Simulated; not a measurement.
# TiBr₃: which moments are parallel?

TiBr₃ in the trigonal space group R3̄. Collinear spins, r²SCAN. Red arrows stand for moments up, blue ones for moments down; the arrows' direction in space is only a way to draw them. Other atoms are drawn small. Thin lines mark a cell that repeats in the calculation.

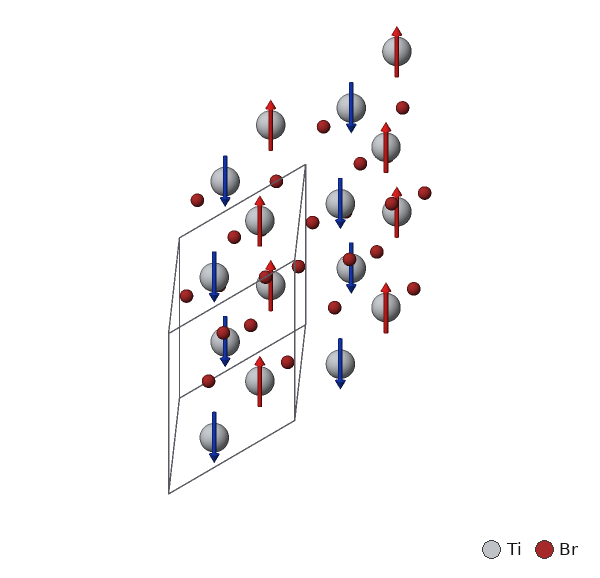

The Ti atoms carry 0.82 μB each, as the program attributes them to the atoms. Counted once each, as many moments point up as down, so the order is antiferromagnetic; the picture shows some atoms more than once. Seen from any one Ti atom, all three Ti at 3.74 Å are antiparallel; the one Ti at 6.20 Å is antiparallel; all six Ti at 6.48 Å are parallel. One run doesn't tell whether another order has a lower energy.

The run (SCF, r2SCAN, spin-polarised, TiBr3, 8 atoms, k-mesh 4×4×4, cutoff 500 eV) took 32 s on 4 threads of Arm Neoverse V1, shared host.
